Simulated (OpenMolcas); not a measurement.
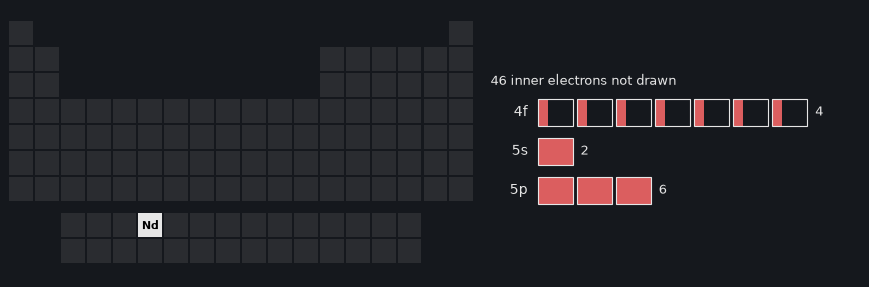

Left, the place of neodymium in the periodic table; right, the outer shells of the leading configuration of the lowest level: a box for each of the 2l + 1 orbitals, shaded by the share of the shell that is filled, with the electron count at the right.

## Nd²⁺: multiconfigurational calculation (part 1 of 2)

- system: Nd²⁺, among 6 point charges of −0.5 e at 3.14 Å, octahedron (Oh), whose field is part of the energies.
- method: state-averaged CASSCF, active space 4 electrons in the shell 4f, basis ANO-RCC-VDZP, DKH2 scalar Hamiltonian, spin-orbit coupling by RASSI with atomic mean-field integrals (OpenMolcas)

### Input
```
&GATEWAY
Coord
1

Nd 0.0 0.0 0.0
Basis=ANO-RCC-VDZP
Group=XYZ
NoMove
AngMom=0.0 0.0 0.0
AMFI
XField
3 Angstrom 0
3.140000 0.000000 0.000000 -0.500000
0.000000 3.140000 0.000000 -0.500000
0.000000 0.000000 3.140000 -0.500000
&SEWARD
&RASSCF
FileOrb=start.orb
Symmetry=1
Spin=5
nActEl=4 0 0
Inactive=15 12
Ras2=0 7
CIRoot=35 35 1
SDav=35
CIMx=300
Iter=120 100
PrWF=0.3
OrbListing=Nothing
MaxOrb=0
>>> COPY $Project.JobIph JOB001
&RASSCF
FileOrb=start.orb
Symmetry=1
Spin=3
nActEl=4 0 0
Inactive=15 12
Ras2=0 7
CIRoot=162 162 1
SDav=210
CIMx=300
Iter=120 100
PrWF=0.3
OrbListing=Nothing
MaxOrb=0
CIOnly
>>> COPY $Project.JobIph JOB002
&RASSCF
FileOrb=start.orb
Symmetry=1
Spin=1
nActEl=4 0 0
Inactive=15 12
Ras2=0 7
CIRoot=162 162 1
SDav=196
CIMx=300
Iter=120 100
PrWF=0.3
OrbListing=Nothing
MaxOrb=0
CIOnly
>>> COPY $Project.JobIph JOB003
&RASSI
NrOfJobIphs=3 32 106 31
1 2 3 4 5 6 7 8 9 10 11 12 13 14 15 16 17 18 19 20 21 22 23 24 25 26 27
28 29 30 31 32
1 2 3 4 5 6 7 8 9 10 11 12 13 14 15 16 17 18 19 20 21 22 23 24 25 26 27
28 29 30 31 32 33 34 35 36 37 38 39 40 41 42 43 44 45 46 47 48 49 50 51
52 53 54 55 56 57 58 59 60 61 62 63 64 65 66 67 68 69 70 71 72 73 74 75
76 77 78 79 80 81 82 83 84 85 86 87 88 89 90 91 92 93 94 95 96 97 98 99
100 101 102 103 104 105 106
1 2 3 4 5 6 7 8 9 10 11 12 13 14 15 16 17 18 19 20 21 22 23 24 25 26 27
28 29 30 31
IphNames
JOB001
JOB002
JOB003
EJob
SpinOrbit
DIPRint=1.0
SOCoupling=1000.0
Subsets=2
Property=9
'ANGMOM' 1 'ANGMOM' 2 'ANGMOM' 3 'MLTPL  1' 1 'MLTPL  1' 2 'MLTPL  1' 3
'AMFI' 1 'AMFI' 2 'AMFI' 3
SOProperty=3
'ANGMOM' 1 'ANGMOM' 2 'ANGMOM' 3
```

The file start.orb holds starting orbitals from an earlier step. A driver script formed the levels outside the program, from RASSI's spin-orbit matrix and the active-space energies, averaged over the components of each term or state.

Command:
```bash
OMP_NUM_THREADS=1 MOLCAS_MEM=2252 MOLCAS_PROJECT=a pymolcas a.inp > a.log  # once for each step of the input, in one work folder
```

### Log (extracts)
```
--- SEWARD ---
Basis set label: ND.ANO-RCC...7S6P4D2F1G.

      Electronic valence basis set:
      ------------------
      Associated Effective Charge  60.000000 au
      Associated Actual Charge     60.000000 au
      Nuclear Model: Point charge

      Shell  nPrim  nBasis  Cartesian Spherical Contaminant
         s      25       7        X
         p      22       6        X
         d      15       4                 X
         f      11       2                 X
         g       4       1                 X
                  Relativistic Douglas-Kroll-Hess integrals:
                    - DKH order of Hamiltonian: 2
                    - DKH order of Properties : 0
                  Atomic mean-field integrals
--- RASSCF ---
Wave function specifications:
      -----------------------------

      Number of closed shell electrons          54
      Number of electrons in active shells       4
      Max number of holes in RAS1 space          0
      Max nr of electrons in RAS3 space          0
      Number of inactive orbitals               27
      Number of active orbitals                  7
      Number of secondary orbitals              34
      Spin quantum number                      2.0
      State symmetry                             1
Orbital specifications:
      -----------------------

      Symmetry species                           1   2
                                                ag  au
      Frozen orbitals                            0   0
      Inactive orbitals                         15  12
      Active orbitals                            0   7
      RAS1 orbitals                              0   0
      RAS2 orbitals                              0   7
      RAS3 orbitals                              0   0
      Secondary orbitals                        21  13
      Deleted orbitals                           0   0
      Number of basis functions                 36  32
      Number of CSFs                            35
      Number of root(s) required                35
      Iter CI   SX   CI       RASSCF       Energy    max ROT     max BLB   max BLB  Level Ln srch  Step   QN
          iter iter root      energy       change     param      element    value   shift minimum  type update
 Nr of preliminary CI iterations:   1
      Total energies have been shifted. Add                -9000.00 au
        1   1    7    0  -616.40855802    0.00E+00   3.51E-02   15  17 1  4.35E-02*  0.68   0.00    SX    NO
        2   1    6    0  -616.41675294   -8.19E-03* -8.43E-03   10  23 1 -2.85E-02*  0.58   0.00    SX    NO
        3   1    6    0  -616.41776332   -1.01E-03*  5.00E-03   12  25 1  7.74E-03*  0.62   0.00    SX    NO
        4   1    6    0  -616.41792762   -1.64E-04* -1.42E-03   10  23 1 -4.00E-03*  0.60   0.00    SX    NO
        5   1    5    0  -616.41795330   -2.57E-05*  5.40E-04   10  23 1  1.33E-03*  0.61   0.75    QN   YES
        6   1    5    0  -616.41795801   -4.72E-06*  1.18E-04   12  22 2  3.44E-04*  0.61   1.11    QN   YES
        7   1    4    0  -616.41795828   -2.63E-07*  5.86E-05   11  21 2  1.31E-04*  0.61   1.35    QN   YES
        8   1    4    0  -616.41795831   -2.93E-08*  3.52E-06   15  16 1 -1.19E-05   0.61   1.05    QN   YES
        9   1    3    0  -616.41795831   -3.07E-10   1.57E-06   15  16 1 -6.00E-06   0.61   1.24    QN   YES
      Convergence after  9 iterations
       10   1    3    0  -616.41795831   -4.37E-11   1.57E-06   15  16 1 -9.07E-07   0.61   1.24    QN   YES
      Natural orbitals and occupation numbers for root  1
      sym 2:   0.566153   0.793655   0.502629   0.502629   0.566153   0.566153   0.502629
      Natural orbitals and occupation numbers for root  2
      sym 2:   0.885272   0.794767   0.472563   0.395444   0.659386   0.544997   0.247572
      Natural orbitals and occupation numbers for root  3
      sym 2:   0.515181   0.782567   0.350530   0.642584   0.457937   0.759707   0.491493
::    RASSCF root number  1 Total energy:  -9616.47876733
::    RASSCF root number  2 Total energy:  -9616.47873826
::    RASSCF root number  3 Total energy:  -9616.47873826
::    RASSCF root number  4 Total energy:  -9616.47873826
::    RASSCF root number  5 Total energy:  -9616.47871722
::    RASSCF root number  6 Total energy:  -9616.47871722
::    RASSCF root number  7 Total energy:  -9616.47871722
::    RASSCF root number  8 Total energy:  -9616.47853568
::    RASSCF root number  9 Total energy:  -9616.47853568
::    RASSCF root number 10 Total energy:  -9616.47853407
::    RASSCF root number 11 Total energy:  -9616.47853407
::    RASSCF root number 12 Total energy:  -9616.47853407
::    RASSCF root number 13 Total energy:  -9616.47853062
::    RASSCF root number 14 Total energy:  -9616.41817315
::    RASSCF root number 15 Total energy:  -9616.41800619
::    RASSCF root number 16 Total energy:  -9616.41800619
::    RASSCF root number 17 Total energy:  -9616.41800619
::    RASSCF root number 18 Total energy:  -9616.41796147
::    RASSCF root number 19 Total energy:  -9616.41783858
::    RASSCF root number 20 Total energy:  -9616.41783858
::    RASSCF root number 21 Total energy:  -9616.41783858
::    RASSCF root number 22 Total energy:  -9616.38353838
::    RASSCF root number 23 Total energy:  -9616.38339915
::    RASSCF root number 24 Total energy:  -9616.38339915
::    RASSCF root number 25 Total energy:  -9616.38339915
::    RASSCF root number 26 Total energy:  -9616.38329785
::    RASSCF root number 27 Total energy:  -9616.38329785
::    RASSCF root number 28 Total energy:  -9616.38306820
::    RASSCF root number 29 Total energy:  -9616.38306820
::    RASSCF root number 30 Total energy:  -9616.38306820
--- RASSCF ---
Wave function specifications:
      -----------------------------

      Number of closed shell electrons          54
      Number of electrons in active shells       4
      Max number of holes in RAS1 space          0
      Max nr of electrons in RAS3 space          0
      Number of inactive orbitals               27
      Number of active orbitals                  7
      Number of secondary orbitals              34
      Spin quantum number                      1.0
      State symmetry                             1
Orbital specifications:
      -----------------------

      Symmetry species                           1   2
                                                ag  au
      Frozen orbitals                            0   0
      Inactive orbitals                         15  12
      Active orbitals                            0   7
      RAS1 orbitals                              0   0
      RAS2 orbitals                              0   7
      RAS3 orbitals                              0   0
      Secondary orbitals                        21  13
      Deleted orbitals                           0   0
      Number of basis functions                 36  32
      Number of CSFs                           210
      Number of root(s) required               162
      Iter CI   SX   CI       RASSCF       Energy    max ROT     max BLB   max BLB  Level Ln srch  Step   QN
          iter iter root      energy       change     param      element    value   shift minimum  type update
 Nr of preliminary CI iterations:   1
        1   1    0    0 -9616.33595131    0.00E+00   0.00E+00   16  29 2 -6.74E-03*  0.00   0.00    SX    NO
      Natural orbitals and occupation numbers for root  1
      sym 2:   0.554575   0.568390   0.586285   0.561739   0.581993   0.575199   0.571818
      Natural orbitals and occupation numbers for root  2
      sym 2:   0.594874   0.595259   0.553682   0.556788   0.565625   0.575198   0.558574
      Natural orbitals and occupation numbers for root  3
      sym 2:   0.558783   0.571914   0.589084   0.552979   0.583715   0.575199   0.568326
::    RASSCF root number  1 Total energy:  -9616.40684291
::    RASSCF root number  2 Total energy:  -9616.40684291
::    RASSCF root number  3 Total energy:  -9616.40684291
::    RASSCF root number  4 Total energy:  -9616.40683702
::    RASSCF root number  5 Total energy:  -9616.40683702
::    RASSCF root number  6 Total energy:  -9616.40683702
::    RASSCF root number  7 Total energy:  -9616.40679124
::    RASSCF root number  8 Total energy:  -9616.40677464
::    RASSCF root number  9 Total energy:  -9616.40677464
::    RASSCF root number 10 Total energy:  -9616.40677464
::    RASSCF root number 11 Total energy:  -9616.40676577
::    RASSCF root number 12 Total energy:  -9616.40676577
::    RASSCF root number 13 Total energy:  -9616.40675234
::    RASSCF root number 14 Total energy:  -9616.40675234
::    RASSCF root number 15 Total energy:  -9616.40675234
::    RASSCF root number 16 Total energy:  -9616.38690671
::    RASSCF root number 17 Total energy:  -9616.38690671
::    RASSCF root number 18 Total energy:  -9616.38690671
::    RASSCF root number 19 Total energy:  -9616.38686557
::    RASSCF root number 20 Total energy:  -9616.38686557
::    RASSCF root number 21 Total energy:  -9616.38661708
::    RASSCF root number 22 Total energy:  -9616.38661708
::    RASSCF root number 23 Total energy:  -9616.38661708
::    RASSCF root number 24 Total energy:  -9616.38653608
::    RASSCF root number 25 Total energy:  -9616.38653608
::    RASSCF root number 26 Total energy:  -9616.38653608
::    RASSCF root number 27 Total energy:  -9616.37913272
::    RASSCF root number 28 Total energy:  -9616.37913272
::    RASSCF root number 29 Total energy:  -9616.37913272
::    RASSCF root number 30 Total energy:  -9616.37898676
--- RASSCF ---
Wave function specifications:
      -----------------------------

      Number of closed shell electrons          54
      Number of electrons in active shells       4
      Max number of holes in RAS1 space          0
      Max nr of electrons in RAS3 space          0
      Number of inactive orbitals               27
      Number of active orbitals                  7
      Number of secondary orbitals              34
      Spin quantum number                      0.0
      State symmetry                             1
Orbital specifications:
      -----------------------

      Symmetry species                           1   2
                                                ag  au
      Frozen orbitals                            0   0
      Inactive orbitals                         15  12
      Active orbitals                            0   7
      RAS1 orbitals                              0   0
      RAS2 orbitals                              0   7
      RAS3 orbitals                              0   0
      Secondary orbitals                        21  13
      Deleted orbitals                           0   0
      Number of basis functions                 36  32
      Number of CSFs                           196
      Number of root(s) required               162
      Iter CI   SX   CI       RASSCF       Energy    max ROT     max BLB   max BLB  Level Ln srch  Step   QN
          iter iter root      energy       change     param      element    value   shift minimum  type update
 Nr of preliminary CI iterations:   1
        1   1    0    0 -9616.27502302    0.00E+00   0.00E+00   16  29 2 -1.18E-02*  0.00   0.00    SX    NO
      Natural orbitals and occupation numbers for root  1
      sym 2:   0.680744   0.366401   0.365775   0.694934   0.359123   0.845851   0.687172
      Natural orbitals and occupation numbers for root  2
      sym 2:   0.554602   0.366401   0.814851   0.285204   0.818677   0.596410   0.563855
      Natural orbitals and occupation numbers for root  3
      sym 2:   0.738233   0.625803   0.424746   0.408713   0.703163   0.594760   0.504582
::    RASSCF root number  1 Total energy:  -9616.36285686
::    RASSCF root number  2 Total energy:  -9616.36285686
::    RASSCF root number  3 Total energy:  -9616.36285497
::    RASSCF root number  4 Total energy:  -9616.36285497
::    RASSCF root number  5 Total energy:  -9616.36285497
::    RASSCF root number  6 Total energy:  -9616.36285487
::    RASSCF root number  7 Total energy:  -9616.36285487
::    RASSCF root number  8 Total energy:  -9616.36285487
::    RASSCF root number  9 Total energy:  -9616.36280350
::    RASSCF root number 10 Total energy:  -9616.36280350
::    RASSCF root number 11 Total energy:  -9616.36279949
::    RASSCF root number 12 Total energy:  -9616.36279949
::    RASSCF root number 13 Total energy:  -9616.36279949
::    RASSCF root number 14 Total energy:  -9616.36279874
::    RASSCF root number 15 Total energy:  -9616.36279874
::    RASSCF root number 16 Total energy:  -9616.36279874
::    RASSCF root number 17 Total energy:  -9616.36279510
::    RASSCF root number 18 Total energy:  -9616.34967203
::    RASSCF root number 19 Total energy:  -9616.34967203
::    RASSCF root number 20 Total energy:  -9616.34966792
::    RASSCF root number 21 Total energy:  -9616.34966792
::    RASSCF root number 22 Total energy:  -9616.34966792
::    RASSCF root number 23 Total energy:  -9616.33989488
::    RASSCF root number 24 Total energy:  -9616.33989488
::    RASSCF root number 25 Total energy:  -9616.33989488
::    RASSCF root number 26 Total energy:  -9616.33953745
::    RASSCF root number 27 Total energy:  -9616.33953745
::    RASSCF root number 28 Total energy:  -9616.33940362
::    RASSCF root number 29 Total energy:  -9616.33940362
::    RASSCF root number 30 Total energy:  -9616.33940362
```

(Continued in part 2.) Outcome of the run: converged.

Timing: the OpenMolcas run behind this took 66 s of wall time on one thread of Arm Neoverse V1. The host was shared with other jobs, which can slow a run.
